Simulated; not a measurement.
# V_Ga in GaP (F-43m), charge +1

One charge state (+1) of a vacancy in GaP (F-43m), run in a cell of 54 host atoms with 1 Ga taken out.

Calculated with an electronic-structure code; plane-wave PAW DFT, r2SCAN and HSE06; relaxation and single points of a defect supercell at fixed charge in a uniform background.

### Step 1. Set-up

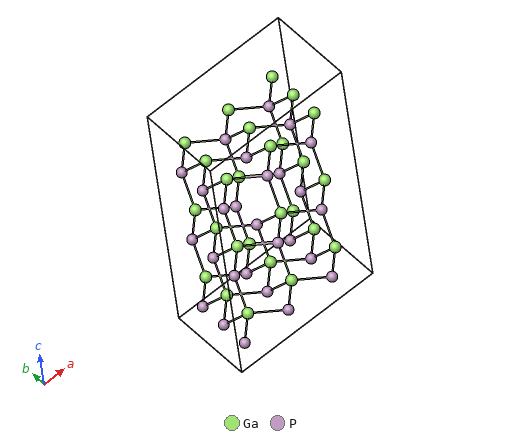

The starting structure, seen slightly off an axis (gallium green, phosphorus pink).

The cell holds 53 atoms: 26 Ga and 27 P. Its edges and angles: a = 11.565 Å, b = 11.565 Å, c = 11.565 Å, α = 60.0°, β = 60.0°, γ = 60.0°. It derives from GaP (space group F-43m). Nearest the centre at fractional (0.667, 0.333, 0.667): P28 at 2.36 Å, P24 at 2.36 Å, P40 at 2.36 Å, P22 at 2.36 Å, Ga41 at 3.85 Å, Ga37 at 3.85 Å, Ga43 at 3.85 Å, Ga5 at 3.85 Å. The cell carries charge +1.

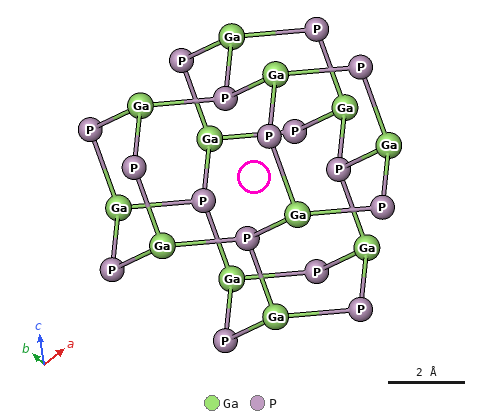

The atoms within 5 Å of the centre. A ring marks the centre wherever it is empty.

Coordinates:

```xyz
53
Lattice="0.0000 8.1774 8.1774 8.1774 0.0000 8.1774 8.1774 8.1774 0.0000" Properties=species:S:1:pos:R:3 pbc="T T T"
Ga    0.0000    0.0000    0.0000
P     4.0887    4.0887    4.0887
Ga    2.7258    2.7258    0.0000
P     6.8145    6.8145    4.0887
Ga    5.4517    5.4517    0.0000
P     9.5404    9.5404    4.0887
Ga    2.7258    0.0000    2.7258
P     6.8145    4.0887    6.8145
Ga    5.4516    2.7258    2.7258
P     9.5403    6.8145    6.8145
Ga    8.1774    5.4517    2.7258
P    12.2662    9.5404    6.8145
Ga    5.4517    0.0000    5.4517
P     9.5404    4.0887    9.5404
Ga    8.1774    2.7258    5.4517
P    12.2662    6.8145    9.5404
Ga   10.9033    5.4517    5.4517
P    14.9920    9.5404    9.5404
Ga    0.0000    2.7258    2.7258
P     4.0887    6.8145    6.8145
Ga    2.7258    5.4516    2.7258
P     6.8145    9.5403    6.8145
Ga    5.4517    8.1774    2.7258
P     9.5404   12.2662    6.8145
Ga    2.7258    2.7258    5.4516
P     6.8145    6.8145    9.5403
Ga    5.4516    5.4516    5.4516
P     9.5403    9.5403    9.5403
Ga    8.1774    8.1774    5.4516
P    12.2662   12.2662    9.5403
Ga    5.4517    2.7258    8.1774
P     9.5404    6.8145   12.2662
Ga    8.1774    5.4516    8.1774
P    12.2662    9.5403   12.2662
Ga   10.9033    8.1774    8.1774
P    14.9920   12.2662   12.2662
Ga    0.0000    5.4517    5.4517
P     4.0887    9.5404    9.5404
Ga    2.7258    8.1774    5.4517
P     6.8145   12.2662    9.5404
Ga    5.4517   10.9033    5.4517
P     9.5404   14.9920    9.5404
Ga    2.7258    5.4517    8.1774
P     6.8145    9.5404   12.2662
Ga    5.4516    8.1774    8.1774
P     9.5403   12.2662   12.2662
P    12.2662   14.9920   12.2662
Ga    5.4517    5.4517   10.9033
P     9.5404    9.5404   14.9920
Ga    8.1774    8.1774   10.9033
P    12.2662   12.2662   14.9920
Ga   10.9033   10.9033   10.9033
P    14.9920   14.9920   14.9920
```

Known beforehand: the electronic dielectric constant, 10.68, and the static one, 12.72, computed on the host (DFPT, PBEsol).

The cell's shortest repeat is 11.6 Å.

The run is spin-polarised, with the moment locked to 2 μB.

### Step 2. Relaxing the atoms, r2SCAN

Random displacements of about 0.05 Å break the site symmetry at the start, so that the relaxation can reach a distorted minimum if there is one. Forces are taken on a 2×2×2 shifted mesh. The cell holds 1 electron fewer than the neutral one, with a uniform background that keeps it neutral on the whole. The moment is locked at 2 μB to get this spin state; other moments, where tried, are runs of their own.

qp1_M2.relax/input.yaml reads:

```yaml
crystal:
  lattice:
    - [0.0, 2.7258125, 2.7258125]
    - [2.7258125, 0.0, 2.7258125]
    - [2.7258125, 2.7258125, 0.0]
  atoms:
    - { symbol: Ga, position: [0.0, 0.0, 0.0] }
    - { symbol: P, position: [0.75, 0.75, 0.75] }
  supercell: [3, 3, 3]
  defects: [{ vacancy: 46 }]
total_charge: 1
basis:
  ecutwfc: 500
  xc_grid: 2
hamiltonian:
  xc: r2scan
  pseudopotentials: { kind: paw, paw: { folder: soft_1 } }
kpoints:
  mp_grid: { grid: [2, 2, 2], shift: [0.5, 0.5, 0.5] }
magnetization:
  spin_polarized: true
  initial_magnetization: 2
  spin_locking: { lock_magnetization: hard }
scf:
  occupations: { method: fixed }
  max_iter: 60
output:
  forces: true
  charged_corrections:
    epsilon: 10.68
    static_epsilon: 12.72
    defect_position: [0.666667, 0.333333, 0.666667]
relax:
  f_tol: 0.02
  max_steps: 60
  random_displacement: { amplitude: 0.05, seed: 2691 }
checkpoint:
  write: "../qp1_M2.relax.run"
  compress: false
  write_wavefunctions: true
  write_every: 100000
```

The run is started by

```sh
dft run input.yaml --threads 32 --pin off --max-ram 84787MiB --backend cuda --events-out ev --progress --plain --runs-dir out --max-vram 78GiB
```

Numbers of over 12 decimals in the logs are rounded to 6 here.

The program printed:

```text
[... repeated set-up lines and file paths are left out, and long positions are rounded to six places ...]
Warning: This run holds its total moment fixed (magnetization.spin_locking.lock_magnetization: hard) and mixes its density by anderson or broyden (scf.mixing.algorithm, typed or taken by auto). [...]
Engine: dft, aarch64-unknown-linux-gnu
Pseudopotentials: kind: paw
Pseudopotential: Ga, paw, valence charge 13, recommended cutoff 500 eV (meta_gga), soft_1/Ga.paw
Pseudopotential: P, paw, valence charge 5, recommended cutoff 500 eV (meta_gga), soft_1/P.paw
Functional definition: r2SCAN
  parameter k0 = 0.174
  parameter k1 = 0.065
  parameter a1 = 4.9479
  exchange = r2scan_x(k0 = k0, k1 = k1, a1 = a1)
  correlation = r2scan_c
[...]
Crystal: 53 atoms, lattice volume = 1093.658 Å³
Basis set: ecut = 500 eV, 27725 PW (Γ), exchange–correlation on 180×180×180 points (8 copies of the dense FFT grid, shifted against one another)
Bands: 290, of which v1, the nominal top of the filled ones, is band 236 counted from 1 (235 counted from 0)
Symmetry: 1 space group operations
k-points: 4 of 8 (time reversal used)
Non-local potential: Ga, projectors of the file, l = 0: 2, l = 1: 2, l = 2: 3, l = 3: 1
Non-local potential: P, projectors of the file, l = 0: 2, l = 1: 2, l = 2: 1
PAW form: soft (Blöchl's): semilocal exchange-correlation on the pseudo side does not see the compensation charge
PAW frozen core: Ga, regenerated for the run's functional (the file was generated under x = pbe(κ = 0.804, μ = 0.219515), c = pbe(β = 0.066725))
PAW frozen core: P, regenerated for the run's functional (the file was generated under x = pbe(κ = 0.804, μ = 0.219515), c = pbe(β = 0.066725))
PAW one-centre angular grid: Ga, 590 points (default); XC on 160 Gauss nodes
PAW one-centre angular grid: P, 302 points (default); XC on 160 Gauss nodes
Initial density: superposition of atomic densities (chi_scale 0.1, normalization cell)
Starting moments: Σ|m| = 2 μB on 53 of 53 sites
Initial wavefunctions: pseudopotential atomic-orbital guess
[...]
Functional: x = r2scan, c = r2scan; τ floored in thin density (d = 2e-4 eV/Å³)
SCF iter   1: F=—  HF=-119074.356674 eV  |Δ(HF+E_count)|=         —  Δρ=2.69e-2 (↑2.45e-2 ↓2.69e-2)  dr2=2.10e1  dr2_τ=1.17e-1  dr2_m=1.56e-1  M=2.000 μB ∫|m|=2.021 μB  Hψ=8036
preconditioner: auto → Resta (q_TF=auto, 2.372 Å⁻¹)  ε∞=3.9  [insulator: Δε(μ)=0.037 eV  Ē_g=14.364 eV  n_scr=258 (ndim 8)  ℏωp=24.4 eV  f_vac=0.000  ε∞_Penn≈3.9]
spin=Collinear: Resta preconditioning applied to the charge; magnetization (m = ρ↑ − ρ↓) channel mixes plain (no charge-response kernel on spin).
SCF iter   2: F=—  HF=-119073.642189 eV  |Δ(HF+E_count)|=   7.14e-1  Δρ=1.90e-2 (↑1.90e-2 ↓1.86e-2)  dr2=1.07e1  dr2_τ=1.46e-2  dr2_m=9.62e-3  M=2.000 μB ∫|m|=2.326 μB  Hψ=2630  κ⁻¹=1.0e0(r=1)
[...]
SCF iter  12: F=-119073.836255 eV  HF=-119073.836250 eV  |Δ(HF+E_count)|=   6.37e-6  Δρ=1.13e-5 (↑1.13e-5 ↓1.04e-5)  dr2=2.66e-6  dr2_τ=2.70e-8  dr2_m=1.22e-8  M=2.000 μB ∫|m|=2.677 μB  Hψ=6145
SCF 1 converged in 12 iterations: F = -119073.836255 eV  dr2 = 2.66e-6
  greatest PAW one-centre occupation: 0.993 electrons in one spin orbital (limit 2), on the Ga atom at site 40 (counted from 0), in its partial waves of l = 2
relax step   1: F+E_penalty+E_count = -119073.83625541 eV  Δ(F+E_penalty+E_count) = +0.000e0 eV  max|allowed force component| = 9.860e-1 eV/Å  Δτ_max = 0.0000 Å  (12 SCF iters, dr2 threshold 1.00e-5 eV, accepted)
[... the SCF cycles and remarks between the steps are left out from here to the last step ...]
relax step   2: F+E_penalty+E_count = -119074.47856805 eV  Δ(F+E_penalty+E_count) = -6.423e-1 eV  max|allowed force component| = 3.539e-1 eV/Å  Δτ_max = 0.0614 Å  (7 SCF iters, dr2 threshold 6.08e-5 eV, accepted)
relax step   3: F+E_penalty+E_count = -119074.57845570 eV  Δ(F+E_penalty+E_count) = -9.989e-2 eV  max|allowed force component| = 3.263e-2 eV/Å  Δτ_max = 0.0412 Å  (8 SCF iters, dr2 threshold 7.83e-6 eV, accepted)
relax step   4: F+E_penalty+E_count = -119074.57631494 eV  Δ(F+E_penalty+E_count) = +2.141e-3 eV  max|allowed force component| = 4.941e-2 eV/Å  Δτ_max = 0.0213 Å  (9 SCF iters, rejected (line search))
[...]
SCF 5 converged in 9 iterations: F = -119074.579314 eV  dr2 = 2.68e-8
relax step   5: F+E_penalty+E_count = -119074.57931437 eV  Δ(F+E_penalty+E_count) = -8.587e-4 eV  max|allowed force component| = 5.663e-3 eV/Å  Δτ_max = 0.0070 Å  (9 SCF iters, accepted)
[...]
SCF iter   2: F=-119074.579314 eV  HF=-119074.579314 eV  |Δ(HF+E_count)|=   1.89e-8  Δρ=6.75e-7 (↑6.75e-7 ↓6.43e-7)  dr2=1.78e-8  dr2_τ=5.38e-11  dr2_m=1.73e-10  M=2.000 μB ∫|m|=2.784 μB  Hψ=4844
SCF 6 converged in 2 iterations: F = -119074.579314 eV  dr2 = 1.78e-8
[...]
NSCF: frozen V_eff on 4 k-points
the band table was solved once a step of the walk had ended and its energy, with any forces and stress, was formed, with the checks that follow a solve (8314 applications of the Hamiltonian). They found nothing against the state; [...]
SCF converged after 2 iterations
Stability not checked: this state was not tested for a lower state beside it, because the mixer in use, unlike msr1, does not test its closes by its own steps (another_mixer; see scf.mixing.algorithm and scf.lower_state_search)
Magnetization: 2.0000 μB (237.0000 up, 235.0000 down)
Absolute magnetization: 2.7983 μB (∫|ρ↑−ρ↓|, with the PAW one-centre terms)
Spin contamination: 0.2835 ħ² per cell (⟨S²⟩ above its minimum at these occupations)
Per-site moments (μB) at R_I (Å): [(-0.000397877, 0.972262), (0.029617, 0.971111), (-0.000512196, 0.972713), [... 6 left out ...]
Free energy (F): -119074.579314 eV
Harris-Foulkes:  -119074.579314 eV  (|F-HF|=1.97e-8)
Internal energy: -119074.579314 eV  (E = F + TS)
E sigma→0 (E₀):  -119074.579314 eV
Fermi energy:    6.453732 (↑ 6.574683, ↓ 6.332782) eV
--- Per-component energies (eV) ---
  E_band       = -1878.429026
  E_kinetic    = 4726.171165
  E_local      = -44958.813715  (includes V_loc(G=0)·N_el)
  E_nonlocal   = -1505.546802
  E_hartree    = 27073.743643
  E_xc         = -3320.178636
  E_vxc        = -3243.758789  (∫ρ·V_xc dr)
  E_paw        = -67463.729218  (= ΣΔE_a)
  E_vpaw       = -11199.644579  (= ΣTr[D̂ρ^β])
  E_aug_tail   = 0.000790  (compensation charges beyond the density's cutoff)
  E_vtau       = 155.675511  (kinetic-family band-sum trace: ∫τ·v_τ [+ j·A + Jᵃ·Aᵃ] dr)
  E_ewald      = -33606.794102
  E_core_change = -19.432439  (= ΣΔE_core)
  E_smearing   = -0.000000  (= −TS)
  E_closure    = 0.000000  (closes the sum)
  E_deformation_potential = 13.184828  (in the stress; not in F)
  Σ components = -119074.579314   (vs F -119074.579314, Δ=0.00e0)
--- Forces (eV/Å), atoms counted from 1 ---
  atom   1  Ga     0.00037311     0.00213728     0.00019547
  atom   2  P     -0.00169597    -0.00033912    -0.00184793
  [... 2 atoms left out ...]
  atom   5  Ga     0.00033809    -0.00116699    -0.00018504
  [... 1 atom left out ...]
  [... 47 more lines of this table ...]
  max |Σ_I F_I| component: 6.35e-4 eV/Å
--- Charged-cell corrections in eV (Makov–Payne, q = +1.000 e, ε = 12.720) ---
  F (periodic)     = -119074.579314  (uncorrected; the corrections below are reported, never added to it)
  E_corr1          = +0.158677  (monopole, q²α_M/2εL)
  F Makov-Payne    = -119074.420637  (F + E_corr1; no measured alignment; for a localised charge, not one spread in a band: unchecked)
  no potential alignment in this run, which stands beside a crystal: run the host's input off dft write-host-input, and read the two finished runs by dft place-levels (neither reads a slab, a wire or a sheet, whose cell leaves a vacuum)
--- Band table (eV; the first three rows and the last of 8) ---
  k-point 0 ↑: bands = ["-8.4844", "-8.4842", "-8.4769", "-8.4721", "-8.4713", "-8.4708", "-8.4611", "-8.4611", "-8.4561", "-8.4558", [... rest cut ...]
  k-point 1 ↑: bands = ["-8.4894", "-8.4852", "-8.4759", "-8.4738", "-8.4721", "-8.4698", "-8.4609", "-8.4594", "-8.4560", "-8.4541", [... rest cut ...]
--- Relaxed structure (5 steps of the walk, 4 accepted, 0 SCFs on fresh bases) ---
  F+E_penalty+E_count = -119074.57931437 eV   max|allowed force component| = 5.663e-3 eV/Å
  atoms:
    - { symbol: Ga, position: [-0.000562, 0.000192, 0.000422] }
    - { symbol: P, position: [0.249942, 0.249832, 0.250904] }
    [... 2 atoms left out ...]
    - { symbol: Ga, position: [-0.002760, 0.000488, 0.668060] }
    [... 1 atom left out ...]
  [... 47 more lines of this table ...]
```

The job ended after 14 s (1 × NVIDIA GB200 with 32 threads of Arm Neoverse V2, shared host; peak memory 4.9 GiB).

Relaxation path:

```
step  energy less that of the first step (eV)  largest force component (eV/Å)
   1                                   0.0000                          0.9859
   2                                  -0.6423                          0.3539
   3                                  -0.7422                          0.0326
   4                                  -0.7401                          0.0494
   5                                  -0.7431                          0.0057
```

Relaxation step 4 was tried and not accepted.

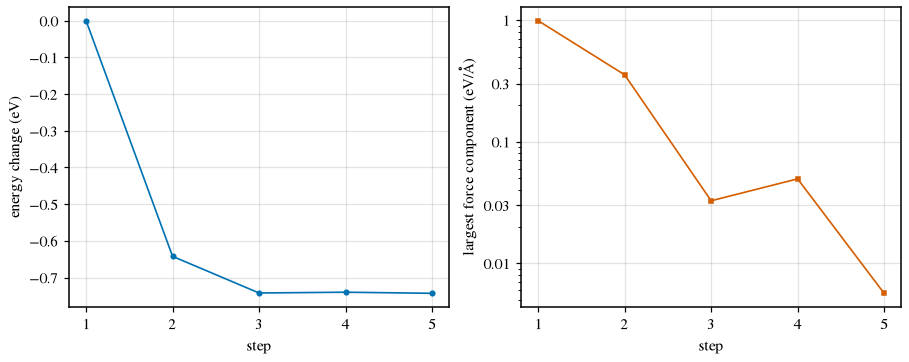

Energy and largest force along the relaxation.

The atoms that moved most (Å, from the sites as typed, ahead of the random displacement, the mean shift of all atoms taken out):

```
atom      dx      dy      dz  length
Ga35  -0.018   0.015  -0.017   0.029
Ga50  -0.016   0.015  -0.018   0.028
Ga52  -0.015   0.013  -0.016   0.025
 P40  -0.010   0.015   0.017   0.025
Ga37  -0.016  -0.015   0.012   0.025
Ga25  -0.015  -0.016   0.010   0.024
 Ga5   0.009  -0.013  -0.016   0.023
Ga43  -0.012  -0.012   0.014   0.023
```

The largest force component ends at 0.0057 eV/Å, within the tolerance of 0.02 eV/Å. The energy fell by 0.74 eV, counted from the randomly displaced start.

The atoms nearest to the centre after the run:

```
atom  distance (Å)
 P22         2.354
 P28         2.374
 P40         2.381
 P24         2.386
Ga50         3.829
Ga45         3.833
 Ga9         3.834
Ga35         3.835
Ga41         3.835
Ga52         3.836
 Ga5         3.836
Ga29         3.838
Ga11         3.838
Ga37         3.839
Ga43         3.843
Ga25         3.843
```

(Part 1 of 2 ends here.)

[Logs are printed without paths, hosts, clocks, repeated set-up lines and the standing remarks that a program may print on its own settings, such as how far it seeks lower states.]

[Hosts, paths, dates, database ids (printed as entryN), source tags and the programs' standing remarks are cut or masked in the printed files.]

[A defect's name tells the site on which it was built; relaxed atoms can leave that site.]

[For some hosts the program warned that the k-mesh of the response run may be too coarse for force constants and the static dielectric constant; such warnings are not shown here.]
